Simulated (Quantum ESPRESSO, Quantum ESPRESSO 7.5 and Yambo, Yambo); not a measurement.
# AgBr (Fm-3m): Bethe-Salpeter spectra with Yambo

Aim: the absorption spectrum of AgBr (Fm-3m) with electron-hole interaction, and what each part of the kernel does.

Main program and level: Quantum ESPRESSO 7.5 and Yambo 5.3.0; PBE and many-body steps on it, plane waves.

The database entry behind the starting cell differs from later determinations by our own check (about 0.6 % short of the room-temperature cell), so it need not match the best structure at ambient conditions.

## Step 1: The structure

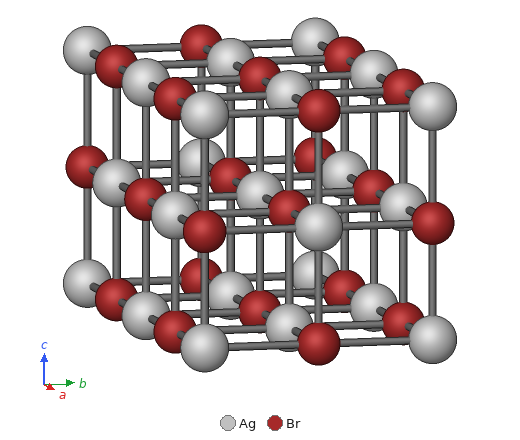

The starting structure, seen slightly off an axis (silver light grey, bromine red). 2×1×1 cells are drawn. This picture shows the conventional cell, with its axes. Some periodic images of atoms are drawn too.

The cell and positions come from the Crystallography Open Database and are kept as given unless a step says otherwise.

## Step 2: Empty states on the mesh, 4×4×4 mesh, 215 bands

This step: Quantum ESPRESSO 7.5; DFT, PBE, plane waves, norm-conserving pseudopotentials.

The sums over transitions need many empty states on a uniform mesh; this step solves for them.

pw.in reads:

```
&control
  calculation = 'nscf'
  prefix = 'x'
  outdir = 'o'
  pseudo_dir = 'pseudo'
/
&system
  ibrav = 0
  nat = 2
  ntyp = 2
  ecutwfc = 76.0
  nbnd = 215
  force_symmorphic = .true.
/
&electrons
  conv_thr = 1e-9
  electron_maxstep = 80
  diago_full_acc = .true.
  diago_thr_init = 5e-6
/
ATOMIC_SPECIES
  Ag 107.87 Ag.upf
  Br 79.904 Br.upf
CELL_PARAMETERS angstrom
  -0.0000000000 2.8701500000 2.8701500000
  2.8701500000 0.0000000000 2.8701500000
  2.8701500000 2.8701500000 0.0000000000
ATOMIC_POSITIONS crystal
  Ag 0.0000000000 0.0000000000 0.0000000000
  Br 0.5000000000 0.5000000000 0.5000000000
K_POINTS automatic
  4 4 4 0 0 0
```

On the command line:

```
> OMP_NUM_THREADS=1 mpirun -n 4 pw.x -nk 4 -in pw.in > pw.out
```

Output:

```text
Program PWSCF v.7.5 starts

     This program is part of the open-source Quantum ESPRESSO suite
     for quantum simulation of materials; please cite
         "P. Giannozzi et al., J. Phys.:Condens. Matter 21 395502 (2009);
         "P. Giannozzi et al., J. Phys.:Condens. Matter 29 465901 (2017);
         "P. Giannozzi et al., J. Chem. Phys. 152 154105 (2020);
     in publications or presentations arising from this work. More details at

     Atomic positions and unit cell read from directory:
     o/x.save/

     Message from routine setup:
[...]
66.8888  67.6590  68.1242  68.7897  69.2319  69.2319  71.0270  71.0270
     [... 15 further rows ...]
   145.7402 145.7642 145.7642 146.5277 146.6961 146.6961 147.2280 147.2905
   147.2905 148.7367 149.9737 149.9737 150.7822 150.7822 152.7159

          k = 0.3536 0.0000 0.0000 (  3591 PWs)   bands (ev):

     [... further k-points ...]

     highest occupied, lowest unoccupied level (ev):     9.7176   10.3900

     XML data file, pseudopotentials, collected wavefunctions

=------------------------------------------------------------------------------=
   JOB DONE.
=------------------------------------------------------------------------------=
```

It took 18 s on 4 MPI ranks of Arm Neoverse V1, shared host; peak memory 0.46 GiB.

Numbers from this step:

```
gap                                                           : 0.6724 eV
k of the valence top                                          : 0, 0, -0.5
k of the conduction bottom                                    : 0, 0, 0
least direct gap                                              : 2.604 eV
k points computed                                             : 8
lowest point of the top converged band, above the valence top : 140.4451 eV
```

On this mesh the gap is 0.672 eV.

The density comes from a self-consistent run that is not shown.

## Step 3: Conversion and set-up

This step: Yambo 5.3.0; conversion and set-up on PBE, plane waves, norm-conserving pseudopotentials.

The states are converted to the many-body program's format and the q mesh is built.

On the command line:

```
> (cd o/x.save; p2y > p2y.log; mv SAVE ../..); yambo > setup.log
```

Output:

```text
 Yambo, version 5.3.0

 [02] CORE Variables Setup
 =========================

  [02.01] Unit cells
  ==================

  Cell kind             :  FCC
  Atoms in the cell     :  Ag  Br
  number of Ag atoms    :  1
  number of Br atoms    :  1

  List of atomic masses
  Mass of Ag    :  107.8700
  Mass of Br    :  79.90400

  List of atomic coordinates    : [cc]
  Ag1       :  0.000000  0.000000  0.000000  order 1
  Br1       :  5.423797  5.423797  5.423797  order 2

  Alat factors          :  5.423797  5.423797  5.423797 [a.u.]
  Direct lattice volume :  319.1100 [a.u.]
[...]
==========================================

 IBZ Q-points                                      :   8
 BZ  Q-points                                      :   64

 K/Q-points units:
 rlu = crystal or reduced units; cc = cartesian coordinates; iku = interal k-units

 Q [1]          [rlu]:  0.000000  0.000000  0.000000
 Q [2]          [rlu]:  0.11377E-17  0.11377E-17  0.25000
 Q [3]          [rlu]: -0.22755E-17 -0.22755E-17 -0.50000
[...]
Q [7]          [rlu]:  0.22019E-17 -0.50000     -0.50000
 Q [8]          [rlu]:  0.250000 -0.500000 -0.250000

  [03.01] X indexes
  =================

   [03.01.01] Sigma indexes
   ========================

 [06] Game Over & Game summary
```

## Step 4: Screening and self-energy, 4×4×4 mesh, 215 bands, screening to 210.9 eV

G0W0 replaces the xc potential by the self-energy, built once from these orbitals. Only a window of levels is corrected, while the sums run over the empty bands that the input names.

This step: G0W0 on PBE, plane waves, norm-conserving pseudopotentials.

gw1.in reads:

```
HF_and_locXC
gw0
dyson
ppa
em1d
rim_cut
RandQpts= 1000000
RandGvec= 1 RL
EXXRLvcs= 76 Ry
VXCRLvcs= 304 Ry
Chimod= "HARTREE"
% BndsRnXp
 1 | 215 |
%
NGsBlkXp= 15.5 Ry
% LongDrXp
 1 | 1 | 1 |
%
% GbndRnge
 1 | 215 |
%
DysSolver= "n"
ExtendOut
PPAPntXp= 27.21138 eV
% QPkrange
 1 | 8 | 11 | 23 |
%
```

On the command line:

```
> OMP_NUM_THREADS=1 mpirun -n 4 yambo -F gw1.in -J gw1 -C gw1 > gw1.log
```

Output:

```text
 Yambo, version 5.3.0

 [02] CORE Variables Setup
 =========================

  [... cell, symmetries and grids as in the set-up ...]

  [02.05] Energies & Occupations
  ==============================

  [X] === General ===
  [X] Electronic Temperature                        :  0.000000  0.000000 [eV K]
  [X] Bosonic    Temperature                        :  0.000000  0.000000 [eV K]
  [X] Finite Temperature mode                       : no
  [X] El. density                                   :  0.76131E+24 [cm-3]
[...]
Sx RL components                                 :   3647

   QP @ state[ 1 ] K range                          :   1   8
   QP @ state[ 1 ] b range                          :  11  23
   GF energies kind                                 : Perdew, Burke & Ernzerhof(X)+Perdew, Burke & Ernzerhof(C)
   GF WF`s kind                                     : Perdew, Burke & Ernzerhof(X)+Perdew, Burke & Ernzerhof(C)
   Xs energies kind                                 : Perdew, Burke & Ernzerhof(X)+Perdew, Burke & Ernzerhof(C)
   Xs WF`s kind                                     : Perdew, Burke & Ernzerhof(X)+Perdew, Burke & Ernzerhof(C)

 [11] Game Over & Game summary
```

Numbers from this step:

| Quantity | Value |
| --- | --- |
| G0W0 gap on the mesh | 2.068 eV |
| starting gap on the mesh | 0.6724 eV |
| k of the valence top | 0, 0, -0.5 |
| k of the conduction bottom | 0, 0, 0 |
| least direct G0W0 gap on the computed points | 4.515 eV |

The gap on the mesh goes from 0.67 eV to 2.07 eV, a correction of +1.40 eV.

The gap opens by 1.396 eV; the next steps shift the empty bands rigidly by 1.910 eV, the correction at the start's least direct gap.

## Step 5: Excitons

Light makes an electron and a hole together. The Bethe-Salpeter equation adds their screened attraction and their exchange, in a window of bands around the gap.

This step: Bethe-Salpeter equation on PBE with a scissors shift, plane waves, norm-conserving pseudopotentials.

bse3.in reads:

```
optics
bss
bse
em1s
dipoles
rim_cut
RandQpts= 1000000
RandGvec= 1 RL
Chimod= "HARTREE"
BSKmod= "SEX"
BSEmod= "resonant"
BSSmod= "d"
BSENGexx= 30 Ry
BSENGBlk= 6 Ry
% BSEQptR
 1 | 1 |
%
% BSEBands
 11 | 23 |
%
% BEnRange
 0 | 10 | eV
%
% BDmRange
 0.1 | 0.1 | eV
%
BEnSteps= 101
% BLongDir
 1 | 0 | 0 |
%
% BndsRnXs
 1 | 109 |
%
NGsBlkXs= 6 Ry
% LongDrXs
 1 | 1 | 1 |
%
% KfnQP_E
 1.91 | 1.0 | 1.0 |
%
WRbsWF
```

On the command line:

```
> OMP_NUM_THREADS=1 mpirun -n 4 yambo -F bse3.in -J bse3 -C bse3 > bse3.log
```

Output:

```text
 Yambo, version 5.3.0

 [02] CORE Variables Setup
 =========================

  [... cell, symmetries and grids as in the set-up ...]

  [02.05] Energies & Occupations
  ==============================

  [X] === General ===
  [X] Electronic Temperature                        :  0.000000  0.000000 [eV K]
  [X] Bosonic    Temperature                        :  0.000000  0.000000 [eV K]
  [X] Finite Temperature mode                       : no
  [X] El. density                                   :  0.76131E+24 [cm-3]
  [X] Fermi Level                                   :  9.717580 [eV]

  [X] === Gaps and Widths ===
  [X] Conduction Band Min                           :  0.672400 [eV]
  [X] Valence Band Max                              :  0.000000 [eV]
  [X] Filled Bands                                  :  18
  [X] Empty Bands                                   :   19  215
  [X] Direct Gap                                    :  2.604421 [eV]
  [X] Direct Gap localized at k                     :  1
  [X] Indirect Gap                                  :  0.672400 [eV]
  [X] Indirect Gap between kpts                     :  3  1
  [X] Last valence band width                       :  2.284116 [eV]
  [X] 1st conduction band width                     :  4.310293 [eV]

 [03] Transferred momenta grid and indexing
 ==========================================

 [BZ sampling] Q-grid is User defined and/or read from the database

 IBZ Q-points                                      :   8
 BZ  Q-points                                      :   64

 K/Q-points units:
 rlu = crystal or reduced units; cc = cartesian coordinates; iku = interal k-units

 Q [1]          [rlu]:  0.000000  0.000000  0.000000
 Q [2]          [rlu]:  0.11377E-17  0.11377E-17  0.25000
 Q [3]          [rlu]: -0.22755E-17 -0.22755E-17 -0.50000
 Q [4]          [rlu]: -0.11010E-17  0.25000      0.25000
 Q [5]          [rlu]:  0.15016E-16  0.25000      0.50000
 Q [6]          [rlu]: -0.22755E-17  0.25000     -0.25000
 Q [7]          [rlu]:  0.22019E-17 -0.50000     -0.50000
 Q [8]          [rlu]:  0.250000 -0.500000 -0.250000

  [03.01] X + BSE indexes
  =======================

   [03.01.01] Sigma indexes
   ========================

 [04] Coloumb potential Random Integration (RIM)
 ===============================================

  [04.01] RIM initialization
  ==========================

  * Diagonal components only detected *

  8 x (sBL volume)        :  0.097165 [a.u.]
  sBZ random points       :  1000000
  Points outside the sBZ  :   7968281
  RL volume               :  0.777319 [a.u.]
  Integrated volume       :  0.780413 [a.u.]

  [04.02] RIM integrals
  =====================

  Gamma point sphere radius             :  0.083391 [a.u.]
  Points outside the sphere             :   800476
  [Int_sBZ(q=0) 1/q^2]*(Vol_sBZ)^(-1/3) =:  7.776341
                                 should be <:  7.795600

  Summary of Coulomb integrals for non-metallic bands |Q|[au] RIM/Bare

  Q [1] 0.100000E-4 0.997530 * Q [2] 0.250811 1.068455
  Q [4] 0.289612 1.066792 * Q [6] 0.409573 1.029758
  Q [5] 0.480267 1.022667 * Q [3] 0.501623 1.020719
  Q [7] 0.579224 1.017590 * Q [8] 0.647592 1.014588

 [WARNING] [BS] User bands 11-23 break level degeneracy

 [05] External/Internal QP corrections
 =====================================

 [QP_apply] Action to be applied: USER defined scissor

  [05.01]  QP corrections report
  ==============================

  [K+QP] === General ===
  [K+QP] Electronic Temperature                     :  0.000000  0.000000 [eV K]
  [K+QP] Bosonic    Temperature                     :  0.000000  0.000000 [eV K]
  [K+QP] Finite Temperature mode                    : no
  [K+QP] El. density                                :  0.76131E+24 [cm-3]
  [K+QP] Fermi Level                                :  0.000000 [eV]

  [K+QP] === Gaps and Widths ===
  [K+QP] Conduction Band Min                        :  2.582400 [eV]
  [K+QP] Valence Band Max                           :  0.000000 [eV]
  [K+QP] Filled Bands                               :  18
  [K+QP] Empty Bands                                :   19  215
  [K+QP] Direct Gap                                 :  4.514421 [eV]
  [K+QP] Direct Gap localized at k                  :  1
  [K+QP] Indirect Gap                               :  2.582400 [eV]
  [K+QP] Indirect Gap between kpts                  :  3  1
  [K+QP] Last valence band width                    :  2.284116 [eV]
  [K+QP] 1st conduction band width                  :  4.310293 [eV]

  [coarse-grid] Minimum Bare Gap        [ev]:  0.672400
  [coarse-grid] Minimum Gap Correction  [ev]:  1.910000

  Eqp @ K [1]
  -90.14462 -60.67651 -60.67651 -60.67605 -60.67605 -60.67605 -53.66629 -53.66629
  -53.66629 -15.08413  -2.79598  -2.79598  -2.79598  -2.79495  -2.79495  -1.93202
   -1.93202  -1.93202   2.58240  11.83860  11.83860  11.83860  13.09041  13.71938
   13.71938  13.71938  14.93782  14.93782  19.41269  27.00022  27.00022  27.00022
   29.53439  29.53439  29.53439  29.63785  29.63785  29.63785  30.57566  30.57566
  Eqp @ K [2]
  -90.14479 -60.67652 -60.67652 -60.67605 -60.67604 -60.67604 -53.66717 -53.66645
[...]
Eqp @ K [3]
[...]
Eqp @ K [4]
[...]
Eqp @ K [5]
[...]
[... 2 further k-points ...]
  Eqp @ K [8]
[...]
-2.28842  -1.52960   5.69802   9.06053   9.59262   9.59262  14.77037  14.77037
   16.83070  17.80121  20.97956  20.97956  21.03740  21.88266  23.92928  23.92928
   24.35712  25.12589  28.06483  29.67732  29.67732  29.70383  30.88389  30.88389

 [06] Dipoles
 ============

  [06.01] Setup: observables and procedures
  =========================================

  [WARNING] [r,Vnl^pseudo] included in position and velocity dipoles.

  [WARNING] In case H contains other non local terms, these are neglected

 [07] Static Dielectric Matrix
 =============================

 [WR./bse3//ndb.em1s]------------------------------------------------------------
  Brillouin Zone Q/K grids (IBZ/BZ)                :    8   64    8   64
  RL vectors                                       :   4477 [WF]
  Coulomb cutoff potential                         : none
  Electronic Temperature                           :  0.000000 [K]
  Bosonic    Temperature                           :  0.000000 [K]
  Static diel. fun.  energies                      : Perdew, Burke & Ernzerhof(X)+Perdew, Burke & Ernzerhof(C)
  wavefunctions                                    : Perdew, Burke & Ernzerhof(X)+Perdew, Burke & Ernzerhof(C)
  Global Gauge                                     : length
  X matrix size                                    :   89
  X band range                                     :    1  109
  X e/h energy range                               : -1.000000 -1.000000 [eV]
  X Time ordering                                  : T
  X Hxc Kernel                                     : HARTREE
  X Drude frequency                                :  0.000000  0.000000
  X poles                                          :  100.0000 [o/o]
  RL vectors in the sum                            :   4477
  [r,Vnl] included                                 : yes
  Field direction                                  :  0.577350E-5  0.577350E-5  0.577350E-5
  BZ energy Double Grid                            : no
  BZ energy DbGd points                            : 0
  BZ Q point size factor                           : -1.000000
  X Optical Averaged directions                    : none

 [08] Bethe Salpeter Equation driver
 ===================================

  [08.01] Bethe Salpeter Equation @q1
  ===================================

   [08.01.01] Transition pre-analysis @q1
   ======================================

   [08.01.02] Transition Groups build-up @q1
   =========================================

   [BSK] Transition groups (total):  16
   [BSK] Size (resonant):  2560
   [BSK]         (total):  2560
   [BSK] N. of matrices :  1

   [08.01.03] Loading Dipoles @q1
   ==============================

   [08.01.04] Independent Particles properties @q1
   ===============================================

   ==========================================================

   [BSE] Exchange components :   941
   [BSE] Correlation components :    89   387

    [08.01.05.01] Screened interaction header I/O
    =============================================

    [08.01.05.02] Main kernel loop
    ==============================

    [08.01.05.03] Wave-Function Phases
    ==================================

    [BSE] WF phases found       :  51.28205 [o/o]

   [08.01.06] BSE solver(s) @q1
   ============================

   [08.01.07] Diago Solver @q1
   ===========================

 [11] Game Over & Game summary
```

This step gave:

```yaml
transitions_in_the_window: 2560
direct_gap_of_the_transition_levels: 4.514 eV
lowest_state: 4.146 eV
first_strong_exciton_over_a_fiftieth_of_the_strongest_listed: 4.146 eV
binding_of_the_lowest_state_below_the_direct_gap: 0.3688 eV
coulomb_term_of_one_mesh_cell: 0.4186 eV
```

The binding is 0.88 times the screened Coulomb term of one mesh cell (0.42 eV), so it is not shown settled.

The lowest state lies at 4.146 eV, 0.369 eV under the direct gap.

Lines within 3 meV are set at the lowest of them, and the highest group, which the list may cut short, is left out; lines within 3 meV are set at the lowest of them, and the highest group, which the list may cut short, is left out. Exciton lines, with heights relative to the strongest:

| position (eV) | lines merged | strength, relative |
| --- | --- | --- |
| 4.146 | 3 | 38 |
| 4.891 | 2 | 0.0 |
| 4.984 | 3 | 0.0 |
| 5.078 | 3 | 100 |
| 5.153 | 2 | 0.0 |
| 5.174 | 3 | 0.0 |
| 5.194 | 3 | 0.0 |

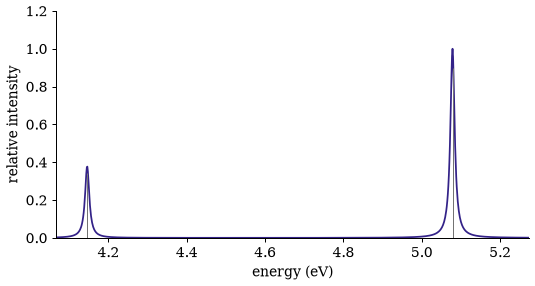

The exciton spectrum, broadened with Lorentzians of width 0.013 eV; bars mark the lines.

The ε₂ has structure finer than the step of the table below, so its rows give means over 0.5 eV, whole bins alone (the curve runs from 0 to 10 eV). Peaks (eV: height): BSE 4.10: 10.7, 5.10: 32.0, 5.90: 27.7, 6.80: 7.30, 8.30: 6.08; no electron-hole interaction 4.50: 7.59, 5.60: 20.4, 6.40: 25.1, 7.20: 11.5, 8.70: 7.24, 9.60: 7.60.

Field along x; broadening 0.1 eV; transition window only. Limits: finite bands, cutoff and mesh; d shell near the gap, gap tends to lie low; no spin-orbit coupling; coarse k mesh; exciton not shown settled in the k mesh. The ε₂ by photon energy; means over each step:

| photon energy (eV) | BSE | no electron-hole interaction |
| --- | --- | --- |
| 0.5 | 0.0469 | 0.0344 |
| 1.0 | 0.0581 | 0.0412 |
| 1.5 | 0.0745 | 0.0505 |
| 2.0 | 0.0999 | 0.0639 |
| 2.5 | 0.144 | 0.0846 |
| 3.0 | 0.239 | 0.120 |
| 3.5 | 0.573 | 0.199 |
| 4.0 | 5.41 | 0.558 |
| 4.5 | 3.16 | 3.82 |
| 5.0 | 15.6 | 1.54 |
| 5.5 | 5.79 | 11.1 |
| 6.0 | 15.9 | 5.23 |
| 6.5 | 5.04 | 15.1 |
| 7.0 | 3.92 | 7.82 |
| 7.5 | 2.33 | 3.66 |
| 8.0 | 2.87 | 2.45 |
| 8.5 | 4.09 | 3.79 |
| 9.0 | 4.43 | 3.98 |
| 9.5 | 2.64 | 5.32 |

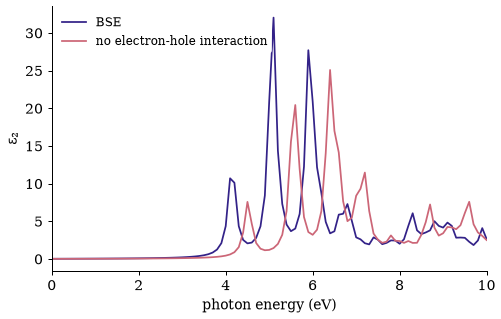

ε₂ against photon energy.

The program warns that the window of bands cuts a degenerate level, which breaks the symmetry of states and spectrum.

[end of part 1 of 3]

[Paths, hosts, dates, memory and timing lines, banners, echoed tables and standing remarks are left out of the program output.]

[Logs are printed without paths, hosts, clocks, repeated set-up lines and the standing remarks that a program may print on its own settings, such as how far it seeks lower states.]

[Runs of the session that timed out or met a known fault of the program may be left out.]

[Hosts, paths, dates, database ids (printed as entryN), source tags and the programs' standing remarks are cut or masked in the printed files.]
